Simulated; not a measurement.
## Single-point calculation of MoS$_{2}$

MoS$_{2}$ (R-3m, 3 atoms in the cell), computed with DFT, PBE, plane waves, PAW, spin-polarised.

The structure derives from an entry of the Crystallography Open Database.

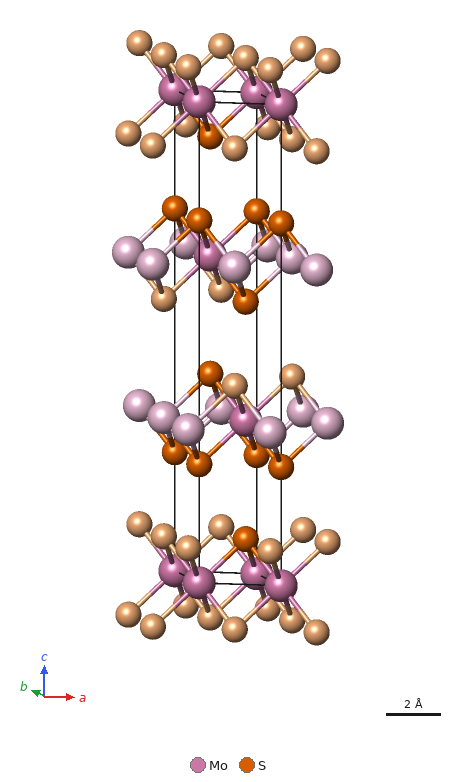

Figure 1. The structure as given in the input (ball-and-stick view of the cell 3 times as large as that of the calculation, set on its symmetry axes, seen slightly off an axis; neighbours outside the cell are drawn fainter). An atom can appear more than once, as a periodic image. Near neighbours in the periodic cell (some may lie outside the picture): Mo has 6 S at 2.42 Å; S has 3 Mo at 2.42 Å.

The input:
```yaml
crystal:
  lattice:
    - [1.585292972146, 0.9152693241962, 6.116597747284]
    - [-1.585292972146, 0.9152693241962, 6.116597747284]
    - [6.248057969987e-35, -1.830538648442, 6.116597747277]
  atoms:
    - { symbol: Mo, position: [2.521630196635e-19, 2.521630196635e-19, 2.521630196589e-19], spin: 2.0 }
    - { symbol: S, position: [0.7532621580392, 0.7532621580392, 0.7532621580392] }
    - { symbol: S, position: [0.2467378419608, 0.2467378419608, 0.2467378419608] }
  symmetry: { detect: false }
basis:
  ecutwfc: 420
  ecutrho_ratio: 4
kpoints:
  mp_grid: { grid: [8, 8, 8] }
hamiltonian:
  xc: pbe
scf:
  occupations: { method: gaussian, width: 0.05 }
  mixing: { preconditioner: ldos }
output:
  forces: true
  stress: true
magnetization:
  spin_polarized: true
```

Run on 4 threads of Arm Neoverse V2, 24 GiB of memory available, shared host.

Launch command:
```bash
dft run input.yaml --threads 4 --pin off --max-ram 8192MiB --backend cpu --events-out ev --progress --plain --runs-dir out
```

Log:
```
basis.fft_grid_basis auto: the FFT boxes are laid along the combinations [[1, 0, -1], [0, 1, -1], [0, 0, 1]] of the cell's own vectors, 3.171, 3.171 and 6.385 Å long. The dense box has 24×24×45 points. Along the cell's own vectors, as sized, it would have 45×45×45, 3.52 times as many. Of the 12 symmetry operations that the crystal satisfies within crystal.symmetry.tolerance (time reversal apart; of a slab, those that keep its plane) the dense box along the cell's own vectors carries 12, and the one as laid loses 8 of those. basis.fft_grid_basis: typed keeps the cell's own vectors: state it where this run's energies or levels are differenced outside the engine with another run's, or held beside a run that keeps those vectors.
Engine: dft, aarch64-unknown-linux-gnu
Pseudopotentials: kind: paw
Pseudopotential: Mo, paw, valence charge 14, recommended cutoff 420 eV (normal), Mo.paw
Pseudopotential: S, paw, valence charge 6, recommended cutoff 420 eV (normal), S.paw
Functional definition: PBE
  parameter kappa = 0.804
  parameter beta = 0.06672455060314922
  exchange = pbe_x(kappa = kappa, mu = beta*pi^2/3)
  correlation = pbe_c(beta = beta)
Crystal: 3 atoms, lattice volume = 53.250 Å³
Basis set: ecut = 420 eV, 1023 PW (Γ), FFT grids on a1−a3, a2−a3, a3, exchange–correlation on 48×48×90 points (8 copies of the dense FFT grid, shifted against one another)
Bands: 18, of which v1, the nominal top of the filled ones, is band 13 counted from 1 (12 counted from 0)
Symmetry: 1 space group operations
k-points: 260 of 512 (time reversal used)
Non-local potential: Mo, projectors of the file, l = 0: 3, l = 1: 2, l = 2: 2, l = 3: 1
Non-local potential: S, projectors of the file, l = 0: 2, l = 1: 2, l = 2: 2
PAW form: soft (Blöchl's): semilocal exchange-correlation on the pseudo side does not see the compensation charge
PAW one-centre angular grid: Mo, 590 points (default); XC on 64 Gauss nodes
PAW one-centre angular grid: S, 110 points (default); XC on 64 Gauss nodes
Initial density: superposition of atomic densities (chi_scale 0.1, normalization cell)
Starting moments: Σ|m| = 2 μB on 1 of 3 sites
Initial wavefunctions: pseudopotential atomic-orbital guess
Functional: x = pbe(κ = 0.804, μ = 0.2195149727645171), c = pbe(β = 0.06672455060314922)
spin=Collinear: LDOS preconditioning applied to the charge; magnetization (m = ρ↑ − ρ↓) channel mixes plain (no charge-response kernel on spin).
SCF iter   1: F=—  HF=-6763.300186 eV  |F-HF|=—  |Δ(HF+E_count)|=         —  Δρ=6.72e-2 (↑6.72e-2 ↓2.85e-2)  dr2=4.41e0  dr2_m=6.09e-1  M=0.297 μB ∫|m|=0.371 μB  β_m=0.30  ethr=3.10e-3  ⟨swp⟩=5.8  Hψ=50837  notcnv=0
Mixer restart at iter 1: flushing history
SCF iter   2: F=—  HF=-6762.330358 eV  |F-HF|=—  |Δ(HF+E_count)|=   9.70e-1  Δρ=4.45e-2 (↑4.45e-2 ↓2.00e-2)  dr2=1.60e0  dr2_m=3.27e-1  M=0.228 μB ∫|m|=0.305 μB  β_m=0.52  ethr=3.10e-3  ⟨swp⟩=2.6  Hψ=20762  notcnv=0  defer=396
SCF iter   3: F=—  HF=-6761.941460 eV  |F-HF|=—  |Δ(HF+E_count)|=   3.89e-1  Δρ=8.72e-3 (↑8.72e-3 ↓8.36e-3)  dr2=1.57e-2  dr2_m=2.78e-2  M=0.071 μB ∫|m|=0.129 μB  β_m=0.64  ethr=3.10e-3  ⟨swp⟩=2.6  Hψ=17597  notcnv=0  defer=396
SCF iter   4: F=—  HF=-6761.945200 eV  |F-HF|=—  |Δ(HF+E_count)|=   3.74e-3  Δρ=2.44e-3 (↑2.44e-3 ↓2.07e-3)  dr2=6.89e-4  dr2_m=2.32e-3  M=0.025 μB ∫|m|=0.051 μB  β_m=0.74  ethr=6.03e-5  ⟨swp⟩=2.2  Hψ=20880  notcnv=0  defer=423
SCF iter   5: F=—  HF=-6761.945803 eV  |F-HF|=—  |Δ(HF+E_count)|=   6.03e-4  Δρ=5.62e-4 (↑4.74e-4 ↓5.62e-4)  dr2=4.25e-5  dr2_m=1.17e-4  M=0.006 μB ∫|m|=0.016 μB  β_m=0.87  ethr=2.65e-6  ⟨swp⟩=2.5  Hψ=17464  notcnv=0  defer=417
SCF iter   6: F=—  HF=-6761.945866 eV  |F-HF|=—  |Δ(HF+E_count)|=   6.35e-5  Δρ=1.05e-4 (↑4.38e-5 ↓1.05e-4)  dr2=4.76e-6  dr2_m=2.20e-6  M=0.001 μB ∫|m|=0.002 μB  β_m=0.90  ethr=1.63e-7  ⟨swp⟩=2.0  Hψ=16224  notcnv=0  defer=417
SCF iter   7: F=—  HF=-6761.945871 eV  |F-HF|=—  |Δ(HF+E_count)|=   4.71e-6  Δρ=1.15e-5 (↑1.15e-5 ↓9.29e-6)  dr2=8.83e-8  dr2_m=3.25e-8  M=0.000 μB ∫|m|=0.000 μB  β_m=0.91  ethr=1.83e-8  ⟨swp⟩=2.5  Hψ=16588  notcnv=0  defer=417
SCF iter   8: F=—  HF=-6761.945871 eV  |F-HF|=—  |Δ(HF+E_count)|=   1.01e-7  Δρ=2.90e-6 (↑2.50e-6 ↓2.90e-6)  dr2=1.36e-8  dr2_m=1.38e-9  M=-0.000 μB ∫|m|=0.000 μB  β_m=0.90  ethr=3.40e-10  ⟨swp⟩=2.0  Hψ=14323  notcnv=0  defer=417
SCF iter   9: F=—  HF=-6761.945871 eV  |F-HF|=—  |Δ(HF+E_count)|=   2.27e-9  Δρ=6.28e-7 (↑6.28e-7 ↓5.86e-7)  dr2=2.40e-10  dr2_m=1.17e-10  M=0.000 μB ∫|m|=0.000 μB  β_m=0.93  ethr=5.23e-11  ⟨swp⟩=2.4  Hψ=15078  notcnv=0  defer=417
SCF iter  10: F=-6761.945871 eV  HF=-6761.945871 eV  |F-HF|=4.18e-11  |Δ(HF+E_count)|=  2.73e-10  Δρ=2.01e-7 (↑1.98e-7 ↓2.01e-7)  dr2=7.00e-11  dr2_m=4.74e-12  M=-0.000 μB ∫|m|=0.000 μB  ethr=1.00e-12  ⟨swp⟩=1.0  Hψ=26194  notcnv=0
SCF 1 converged in 10 iterations: F = -6761.945871 eV  dr2 = 7.00e-11
  greatest PAW one-centre occupation: 0.998 electrons in one spin orbital (limit 2), on the Mo atom at site 0 (counted from 0), in its partial waves of l = 0
```

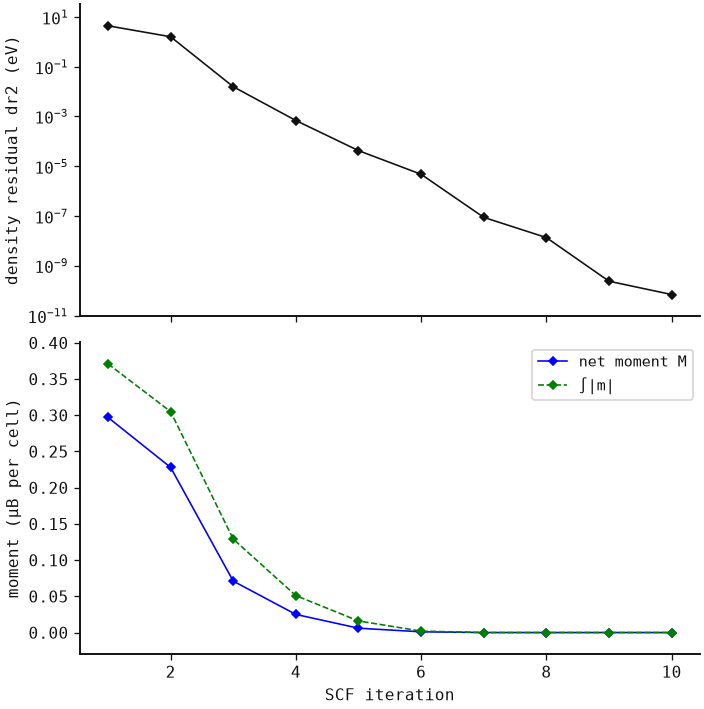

Figure 2. Convergence of the self-consistent field: density residual dr2 and magnetic moment against the SCF iteration. The residual falls at every step. The net moment goes from 0.3 to 0.0 μB per cell, and ∫|m| falls to zero.

```
WARN: the starting moments were not kept: the SCF closed with an absolute magnetisation of 3.3e-6 μB, where they sum to 2 μB in size (1 site). That is at most 0.1 of that sum. Measured as dr2_m measures the in/out step, that magnetisation stands 1.3e-12 eV from none, at or under the dr2_threshold of 1.0e-7 eV: it is no larger than a step whose dr2_m would equal this threshold. The system may hold no moment; this SCF shows only that its start led to no more than that. To try another start: raise the starting moments (crystal.atoms[].spin, magnetization.per_species, magnetization.initial_magnetization, or on a non-collinear deck that types none of these the spinor_matrix: blocks that start its atoms; where the total moment is fixed, keep their sum and leave initial_magnetization as it is; typed ones take the place of any that the run laid by itself, positive ones on a crystal's lanthanoids without a Hubbard term where scf.initial_density.shell_occupations: [] is typed) or, if the notice of its spin-set hold's release reads "site moments contracting" or "site moments show no strong build", lengthen the hold (scf.mixing.spin_hold: { on: { confirm: 4 } }). Each may lead to a state that holds a moment. A second SCF, from the converged charge density, with the starting moments and any scf.initial_density.shell_occupations laid on it anew, would have followed, and was not run: the deck does not ask for one (magnetization.retry_lost_moments is false, the default). To let it run, set magnetization.retry_lost_moments: true and run the deck again, where that key's refused combinations let it; where memory then withholds it, that run's warning says so.
SCF converged after 10 iterations
Magnetization: -0.0000 μB (13.0000 up, 13.0000 down)
Absolute magnetization: 0.0000 μB (∫|ρ↑−ρ↓|, with the PAW one-centre terms)
Spin contamination: 0.0000 ħ² per cell (⟨S²⟩ above its minimum at these occupations)
Per-site moments (μB) at R_I (Å): [(7.428571133085412e-7, 0.9999039562699601), (-4.870472174710165e-7, 0.9999039562699606), (-4.873345057540625e-7, 0.9999039562699601)]
Free energy (F): -6761.945871 eV
Harris-Foulkes:  -6761.945871 eV  (|F-HF|=4.18e-11)
Internal energy: -6761.944085 eV  (E = F + TS)
E sigma→0 (E₀):  -6761.944978 eV
Entropy (-TS):   -0.001786 eV (-0.595 meV/atom)
Fermi energy:    11.165405 eV
--- Per-component energies (eV) ---
  E_band       = -152.595582
  E_kinetic    = 655.215452
  E_local      = -1894.219072  (includes V_loc(G=0)·N_el)
  E_nonlocal   = 199.483558
  E_hartree    = 722.325443
  E_xc         = -377.992904
  E_vxc        = -404.346224  (∫ρ·V_xc dr)
  E_paw        = -4401.552607  (= ΣΔE_a)
  E_vpaw       = -153.380192  (= ΣTr[D̂ρ^β])
  E_aug_tail   = 0.000045  (compensation charges beyond the density's cutoff)
  E_ewald      = -1665.203998
  E_smearing   = -0.001786  (= −TS)
  E_closure    = -0.000000  (closes the sum)
  Σ components = -6761.945871   (vs F -6761.945871, Δ=0.00e0)
--- Forces (eV/Å), atoms counted from 1 ---
  atom   1  Mo     0.00000028     0.00000036    -0.00000108
  atom   2  S      0.00000178     0.00000290    -0.00969109
  atom   3  S     -0.00000141    -0.00000233     0.00968980
  max |Σ_I F_I| component: 2.36e-6 eV/Å
--- Stress (GPa, compression-positive) ---
        1.937826       0.000004       0.000004
        0.000004       1.937814       0.000006
        0.000004       0.000006       1.993842
  P = ⅓ Tr σ = 1.9565 GPa (19.565 kbar)
```

Summary:

| quantity | value |
| --- | --- |
| outcome | converged |
| space group (tolerance 0.01 Å) | R-3m (166) |
| electrons treated | 26 |
| free energy | −6761.9459 eV |
| Fermi energy | 11.165 eV |
| net moment of the cell | 0.00 μB |
| integrated absolute moment | 0.00 μB |
| pressure | 1.96 GPa |
| largest force (length of the vector) | 0.010 eV/Å |
| wall time | 12 s (CPU time 46 s) |
| peak memory | 0.74 GiB |

Notes:

Settings chosen away from the usual ones: crystal.symmetry = {"detect": false}, scf.mixing.preconditioner = "ldos". Warnings of the run: some starting moments were not kept.
